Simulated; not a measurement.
# LiH (Fm-3m): thermal expansion from first principles

How much does LiH expand with temperature?

Experimental results on record:
- heat capacity C_P per formula unit 28.1 J/mol/K and bulk modulus 33.7 GPa near room temperature (given in “High-Throughput Prediction of Finite-Temperature Properties using the Quasi-Harmonic Approximation”, 2016, arXiv:1603.06924)

Calculated with an electronic-structure code; DFT PBE, scalar-relativistic, plane waves, PAW, in the first sound run; inputs show where later runs differ.

The database entry behind the starting cell differs from later determinations by our own check (the deuteride, about 0.2 % short), so it need not match the best structure at ambient conditions.

**1. The starting structure**

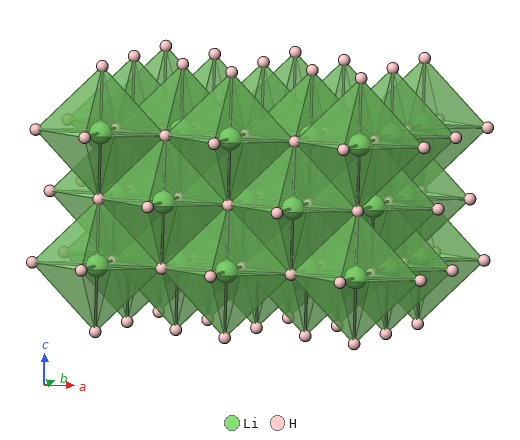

The starting structure, seen slightly off an axis (lithium green, hydrogen pink). 2×2×1 cells are drawn. This picture shows the conventional cell, with its axes. Some periodic images of atoms are drawn too.

Structure file:

```cif
data_structure
_symmetry_space_group_name_H-M 'Fm-3m'
_symmetry_Int_Tables_number 225
_cell_length_a 4.0735
_cell_length_b 4.0735
_cell_length_c 4.0735
_cell_angle_alpha 90.000
_cell_angle_beta 90.000
_cell_angle_gamma 90.000
_cell_volume 67.59
loop_
_atom_site_label
_atom_site_type_symbol
_atom_site_symmetry_multiplicity
_atom_site_Wyckoff_symbol
_atom_site_fract_x
_atom_site_fract_y
_atom_site_fract_z
_atom_site_occupancy
Li1 Li 4 a 0.00000 0.00000 0.00000 1
H1 H 4 b 0.50000 0.00000 0.00000 1
```

**2. A first coarse run**

A cheap single point shows whether the cell is a metal or an insulator and how far it is from rest; that sets the k-mesh and the occupations of what follows.

Contents of input.yaml:

```yaml
crystal:
  lattice:
    - [0.0, 2.03675, 2.03675]
    - [2.03675, 0.0, 2.03675]
    - [2.03675, 2.03675, 0.0]
  atoms:
    - { symbol: Li, position: [0.0, 0.0, 0.0] }
    - { symbol: H, position: [0.5, 0.5, 0.5] }
kpoints:
  mp_grid: { grid: [8, 8, 8] }
hamiltonian:
  xc: pbe
scf:
  occupations: { method: gaussian, width: 0.1 }
output:
  forces: true
  stress: true
  eigenvalues: true
```

Run with:

```sh
dft run input.yaml --threads 4 --pin off --max-ram 8192MiB --backend cpu --events-out ev --progress --plain --runs-dir out
```

Numbers of over 12 decimals in the logs are rounded to 6 here.

The log of the run:

```text
Engine: dft, aarch64-unknown-linux-gnu
Pseudopotentials: kind: paw
Pseudopotential: Li, paw, valence charge 3, recommended cutoff 420 eV (normal), Li.paw
Pseudopotential: H, paw, valence charge 1, recommended cutoff 420 eV (normal), H.paw
Functional definition: PBE
  parameter kappa = 0.804
  parameter beta = 0.066725
  exchange = pbe_x(kappa = kappa, mu = beta*pi^2/3)
  correlation = pbe_c(beta = beta)
Crystal: 2 atoms, lattice volume = 16.898 Å³
Basis set: ecut = 420 eV, 331 PW (Γ), exchange–correlation on 40×40×40 points (8 copies of the dense FFT grid, shifted against one another)
Bands: 6, of which v1, the nominal top of the filled ones, is band 2 counted from 1 (1 counted from 0)
Symmetry: 48 space group operations
Space group: Fm-3m (ITA 225), of the structure as read, at distance tolerance 2.6e-5 Å
k-points: 29 of 512
Non-local potential: Li, projectors of the file, l = 0: 3, l = 1: 2, l = 2: 1
Non-local potential: H, projectors of the file, l = 0: 2, l = 1: 1
PAW form: soft (Blöchl's): semilocal exchange-correlation on the pseudo side does not see the compensation charge
PAW one-centre angular grid: Li, 110 points (default); XC on 64 Gauss nodes
PAW one-centre angular grid: H, 110 points (default); XC on 64 Gauss nodes
Initial density: superposition of atomic densities (neutral atoms: chi_scale 0, normalization atom), corrected by the library's trained network
Initial wavefunctions: pseudopotential atomic-orbital guess
Functional: x = pbe(κ = 0.804, μ = 0.219515), c = pbe(β = 0.066725)
SCF iter   1: F=—  HF=-221.387307 eV  |F-HF|=—  |Δ(HF+E_count)|=         —  Δρ=9.08e-4  dr2=6.82e-5  ethr=1.77e-3  ⟨swp⟩=4.5  Hψ=1359  notcnv=0
preconditioner: auto → none  [insulator: Δε(μ)=3.006 eV  Ē_g=13.715 eV  σ=0.100 eV  W_gap=1.00  n_scr=0 (ndim 8)  ℏωp=12.8 eV  f_vac=0.000  D(μ)=0.00/eV (n_scr^D=0)  ε∞_Penn≈1.9]
SCF iter   2: F=—  HF=-221.387333 eV  |F-HF|=—  |Δ(HF+E_count)|=   2.58e-5  Δρ=3.86e-4  dr2=1.10e-5  ethr=1.70e-6  ⟨swp⟩=1.8  Hψ=428  notcnv=0
SCF iter   3: F=—  HF=-221.387350 eV  |F-HF|=—  |Δ(HF+E_count)|=   1.67e-5  Δρ=5.72e-5  dr2=3.70e-7  ethr=2.74e-7  ⟨swp⟩=2.0  Hψ=203  notcnv=0
iter 4 did not close the SCF: its close was put off for the readings that it lacked (scf_convergence_deferred on its scf_iter line)
SCF iter   4: F=-221.387351 eV  HF=-221.387351 eV  |F-HF|=5.51e-9  |Δ(HF+E_count)|=   7.75e-7  Δρ=8.06e-6  dr2=7.40e-9  ethr=9.25e-9  ⟨swp⟩=2.0  Hψ=203  notcnv=0
iter 5 did not close the SCF: its close was put off for the readings that it lacked (scf_convergence_deferred on its scf_iter line)
SCF iter   5: F=-221.387351 eV  HF=-221.387351 eV  |F-HF|=1.11e-11  |Δ(HF+E_count)|=   3.41e-9  Δρ=1.38e-6  dr2=1.47e-10  ethr=1.85e-10  ⟨swp⟩=2.0  Hψ=224  notcnv=0
SCF iter   6: F=-221.387351 eV  HF=-221.387351 eV  |F-HF|=1.08e-12  |Δ(HF+E_count)|=  7.49e-11  Δρ=1.30e-7  dr2=3.06e-12  ethr=3.68e-12  ⟨swp⟩=1.0  Hψ=493  notcnv=0
SCF 1 converged in 6 iterations: F = -221.387351 eV  dr2 = 3.06e-12
  greatest PAW one-centre occupation: 1.000 electrons in one spin orbital (limit 2), on the Li atom at site 0 (counted from 0), in its partial waves of l = 0
SCF converged after 6 iterations
Free energy (F): -221.387351 eV
Harris-Foulkes:  -221.387351 eV  (|F-HF|=1.08e-12)
Internal energy: -221.387351 eV  (E = F + TS)
E sigma→0 (E₀):  -221.387351 eV
Fermi energy:    1.994481 eV
--- Per-component energies (eV) ---
  E_band       = -91.086874
  E_kinetic    = 35.604961
  E_local      = -126.380904  (includes V_loc(G=0)·N_el)
  E_nonlocal   = -31.778696
  E_hartree    = 35.368548
  E_xc         = -20.073502
  E_vxc        = -25.907416  (∫ρ·V_xc dr)
  E_paw        = -21.533811  (= ΣΔE_a)
  E_vpaw       = -13.360891  (= ΣTr[D̂ρ^β])
  E_aug_tail   = -0.001031  (compensation charges beyond the density's cutoff)
  E_ewald      = -92.592916
  E_smearing   = -0.000000  (= −TS)
  E_closure    = -0.000000  (closes the sum)
  Σ components = -221.387351   (vs F -221.387351, Δ=0.00e0)
--- Forces (eV/Å), atoms counted from 1 ---
  atom   1  Li    -0.00000000     0.00000000    -0.00000000
  atom   2  H      0.00000000    -0.00000000     0.00000000
  max |Σ_I F_I| component: 1.20e-30 eV/Å
--- Stress (GPa, compression-positive) ---
       -1.650570       0.000000       0.000000
        0.000000      -1.650570       0.000000
        0.000000       0.000000      -1.650570
  P = ⅓ Tr σ = -1.6506 GPa (-16.506 kbar)
--- Band table (eV; the first three rows and the last of 29) ---
  k-point 0: bands = ["-43.8335", "-4.7738", "15.9632", "17.8813", "17.8813", "17.8813"]
  k-point 1: bands = ["-43.8279", "-4.5024", "13.9140", "16.5412", "17.3567", "17.3567"]
  k-point 2: bands = ["-43.8143", "-3.7244", "9.9438", "15.0837", "16.6897", "16.6897"]
  k-point 28: bands = ["-43.7831", "0.2804", "5.7172", "5.7172", "11.8821", "17.6003"]
```

Wall time 1.2 s (4 threads of Arm Neoverse V1, shared host); peak memory 0.2 GiB; 0.94 s of CPU time.

This step gave:

```
pressure          : -1.651 GPa
gap on the k-mesh : 3.019 eV
volume per atom   : 8.449 Å³
```

The start is under -1.7 GPa at this level and looks like an insulator or semiconductor on this mesh.

**3. Finding the static equilibrium**

The vibrations must be taken about the equilibrium of this functional, not about the starting cell, so the structure is relaxed.

input.yaml, the sections that differ from step 2:

```yaml
kpoints:
  mp_grid: { grid: [10, 10, 10] }
scf:
  occupations: { method: gaussian, width: 0.02 }
relax:
  adjacent_minimum: "off"
  f_tol: 0.005
  max_steps: 80
  cell: { stress_tol: 0.05 }
# crystal, hamiltonian, output: as in step 2
```

The log of the run:

```text
[...]
Crystal: 2 atoms, lattice volume = 16.898 Å³
Basis set: ecut = 420 eV, 331 PW (Γ), exchange–correlation on 40×40×40 points (8 copies of the dense FFT grid, shifted against one another)
Bands: 6, of which v1, the nominal top of the filled ones, is band 2 counted from 1 (1 counted from 0)
Symmetry: 48 space group operations
[...]
k-points: 47 of 1000
[...]
SCF iter   1: F=—  HF=-221.387368 eV  |F-HF|=—  |Δ(HF+E_count)|=         —  Δρ=9.15e-4  dr2=6.97e-5  ethr=1.77e-3  ⟨swp⟩=5.3  Hψ=2311  notcnv=0
[...]
SCF iter   6: F=-221.387409 eV  HF=-221.387409 eV  |F-HF|=5.12e-13  |Δ(HF+E_count)|=  5.19e-11  Δρ=1.28e-7  dr2=2.83e-12  ethr=5.12e-12  ⟨swp⟩=1.0  Hψ=771  notcnv=0
SCF 1 converged in 6 iterations: F = -221.387409 eV  dr2 = 2.83e-12
[...]
relax step   1: F+E_penalty+E_count = -221.38740872 eV  Δ(F+E_penalty+E_count) = +0.000e0 eV  max|allowed force component| = 1.989e-30 eV/Å  Δτ_max = 0.0000 Å  P = -1.653 GPa  Ω = 16.898 Å³  (6 SCF iters, dr2 threshold 1.00e-7 eV, accepted)
Crystal: 2 atoms, lattice volume = 16.281 Å³
[...]
iter 1 solved again at ethr=2.04e-5 eV; its pass at ethr=3.10e-3 eV (dr2=8.15e-4 eV) is discarded
[...]
SCF iter   4: F=-221.391878 eV  HF=-221.391878 eV  |F-HF|=2.77e-10  |Δ(HF+E_count)|=   1.72e-7  Δρ=3.40e-6  dr2=1.77e-9  ethr=5.00e-9  ⟨swp⟩=4.2  Hψ=1373  notcnv=0
SCF 2 converged in 4 iterations: F = -221.391878 eV  dr2 = 1.77e-9
relax step   2: F+E_penalty+E_count = -221.39187769 eV  Δ(F+E_penalty+E_count) = -4.469e-3 eV  max|allowed force component| = 1.623e-31 eV/Å  Δτ_max = 0.0000 Å  P = -0.419 GPa  Ω = 16.281 Å³  energy of the carried Pulay correction = +4.152e-4 eV  (4 SCF iters, dr2 threshold 2.00e-7 eV, accepted)
Crystal: 2 atoms, lattice volume = 16.082 Å³
[...]
SCF iter   3: F=-221.392264 eV  HF=-221.392264 eV  |F-HF|=2.51e-8  |Δ(HF+E_count)|=   4.76e-6  Δρ=2.39e-5  dr2=3.57e-8  ethr=5.00e-9  ⟨swp⟩=2.4  Hψ=958  notcnv=0
SCF 3 converged in 3 iterations: F = -221.392264 eV  dr2 = 3.57e-8
relax step   3: F+E_penalty+E_count = -221.39226383 eV  Δ(F+E_penalty+E_count) = -3.861e-4 eV  max|allowed force component| = 2.743e-31 eV/Å  Δτ_max = 0.0000 Å  P = +0.023 GPa  Ω = 16.082 Å³  energy of the carried Pulay correction = +5.529e-4 eV  (3 SCF iters, dr2 threshold 2.00e-7 eV, accepted)
[...]
SCF iter   4: F=-221.391733 eV  HF=-221.391733 eV  |F-HF|=6.25e-13  |Δ(HF+E_count)|=   1.20e-9  Δρ=2.52e-7  dr2=6.24e-12  ethr=1.00e-12  ⟨swp⟩=4.8  Hψ=744  notcnv=0
SCF 4 converged in 4 iterations: F = -221.391733 eV  dr2 = 6.24e-12
relax step   4: F+E_penalty+E_count = -221.39173308 eV  Δ(F+E_penalty+E_count) = +5.308e-4 eV  max|allowed force component| = 2.475e-31 eV/Å  Δτ_max = 0.0000 Å  P = +0.007 GPa  Ω = 16.082 Å³  stress off target by 6.81e-3 GPa  SCF on the basis re-selected at this cell (its energy is not comparable with the rows above)  (4 SCF iters)
basis re-selected at this cell: Δ(F+E_penalty+E_count) = +5.308e-4 eV, ΔP = -0.016 GPa vs the last step (what re-selecting the basis moved, of the pressure what is left beyond the Pulay correction that the steps carried, after the strain that the cell walked since its last selection, with what the two solves' SCF thresholds leave and, on support functions, any second-order correction that the steps lacked; it is no m [...]
SCF converged after 4 iterations
Free energy (F): -221.391733 eV
[...]
Internal energy: -221.391733 eV  (E = F + TS)
E sigma→0 (E₀):  -221.391733 eV
Fermi energy:    2.235060 eV
[...]
--- Stress (GPa, compression-positive) ---
        0.006814       0.000000       0.000000
        0.000000       0.006814       0.000000
        0.000000       0.000000       0.006814
  P = ⅓ Tr σ = 0.0068 GPa (0.068 kbar)
--- Band table (eV; the first three rows and the last of 47) ---
[...]
--- Relaxed structure (3 steps of the walk, 3 accepted, 1 SCFs on fresh bases) ---
  F+E_penalty+E_count = -221.39173308 eV   max|allowed force component| = 2.475e-31 eV/Å   (the final SCF, on the basis selected at the relaxed cell)
  cell:  # Å, volume = 16.0817 Å³
    - [0, 2.003399, 2.003399]
    - [2.003399, 0, 2.003399]
    - [2.003399, 2.003399, 0]
  atoms:
    - { symbol: Li, position: [0, 0, 0] }
    - { symbol: H, position: [0.5, 0.5, 0.5] }
```

It took 0.78 s on 4 threads; peak memory 0.2 GiB; 2.2 s of CPU time.

The steps of the relaxation:

```tsv
step	energy less that of the first step (eV)	largest force component (eV/Å)	pressure (GPa)	volume (Å³)
1	0.0000	0.0000	-1.65	16.90
2	-0.0045	0.0000	-0.42	16.28
3	-0.0049	0.0000	0.02	16.08
4*	-0.0043	0.0000	0.01	16.08
```

Relaxation steps marked * repeat the geometry before them on a plane-wave basis chosen anew for their cell, so energy and pressure can jump there.

Forces are held to the 48 operations that the run works with; a distortion that breaks them can't arise in this run.

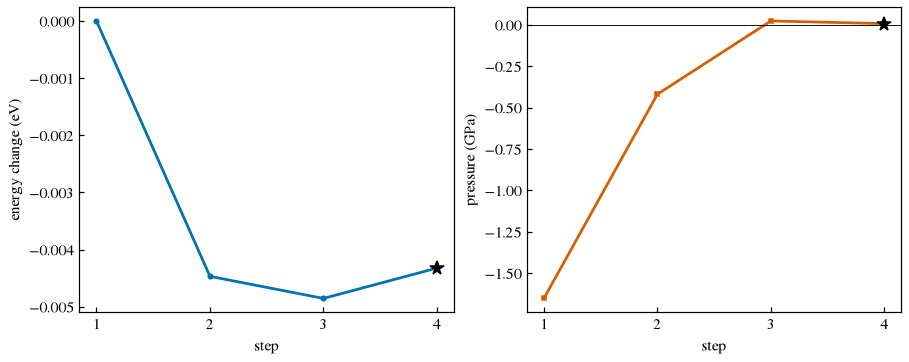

Energy and pressure along the relaxation. Stars mark steps on a basis chosen anew.

```tsv
conventional cell, symmetrised	before	after	change
a (Å)	4.074	4.007	-1.6 %
b (Å)	4.074	4.007	-1.6 %
c (Å)	4.074	4.007	-1.6 %
volume (Å³/atom)	8.45	8.04	-4.8 %
```

Final coordinates:

```
Li H
1.0
     0.00000    2.00340    2.00340
     2.00340    0.00000    2.00340
     2.00340    2.00340    0.00000
Li H
1 1
Cartesian
  0.0000 0.0000 0.0000
  2.0034 2.0034 2.0034
```

Numbers from this step:

- pressure: 0.006814 GPa
- gap on the k-mesh: 2.984 eV
- volume per atom: 8.041 Å³

The relaxation ends with a pressure of 0.01 GPa.

**4. Tight relaxation**

The thresholds are tightened for a last relaxation ahead of the phonons, and where mesh or smearing change with them the cell follows.

Contents of input.yaml:

```yaml
crystal:
  lattice:
    - [0.0, 2.0033987019, 2.0033987019]
    - [2.0033987019, 0.0, 2.0033987019]
    - [2.0033987019, 2.0033987019, 0.0]
  atoms:
    - { symbol: Li, position: [0.0, 0.0, 0.0] }
    - { symbol: H, position: [0.5, 0.5, 0.5] }
kpoints:
  mp_grid: { grid: [12, 12, 12] }
hamiltonian:
  xc: pbe
scf:
  occupations: { method: fixed }
output:
  forces: true
  stress: true
  eigenvalues: true
relax:
  adjacent_minimum: "off"
  f_tol: 0.001
  max_steps: 60
  cell: { stress_tol: 0.01 }
```

The log of the run:

```text
[...]
Crystal: 2 atoms, lattice volume = 16.082 Å³
Basis set: ecut = 420 eV, 331 PW (Γ), exchange–correlation on 40×40×40 points (8 copies of the dense FFT grid, shifted against one another)
Bands: 6, of which v1, the nominal top of the filled ones, is band 2 counted from 1 (1 counted from 0)
Symmetry: 48 space group operations
[...]
k-points: 72 of 1728
[...]
P = ⅓ Tr σ = 0.0060 GPa (0.060 kbar)
--- Band table (eV; the first three rows and the last of 72) ---
[...]
--- Relaxed structure (1 steps of the walk, 1 accepted, 1 SCFs on fresh bases) ---
[...]
cell:  # Å, volume = 16.0817 Å³
    - [0.0, 2.0033987019, 2.0033987019]
    - [2.0033987019, 0.0, 2.0033987019]
    - [2.0033987019, 2.0033987019, 0.0]
  atoms:
    - { symbol: Li, position: [0.0, 0.0, 0.0] }
    - { symbol: H, position: [0.5, 0.5, 0.5] }
[key lines of the parts left out:]
SCF converged after 6 iterations
Free energy (F): -221.391760 eV
Fermi energy:    0.742862 eV
```

Run time: 0.53 s. Hardware: 4 threads; peak memory 0.2 GiB; 1.6 s of CPU time.

Little changed from the start: no atom moved by 0.005 Å and no cell edge by 0.1 %.

This step gave:

| Property | Result |
| --- | --- |
| pressure | 0.006006 GPa |

The residual pressure is 0.0060 GPa, small enough for phonons.

(Part 1 of 3 ends here.)

[Logs are printed without paths, hosts, clocks, repeated set-up lines and the standing remarks that a program may print on its own settings, such as how far it seeks lower states.]

[Hosts, paths, dates, database ids (printed as entryN), source tags and the programs' standing remarks are cut or masked in the printed files.]

[A step with changed settings may run another functional than the one named; its input shows which.]
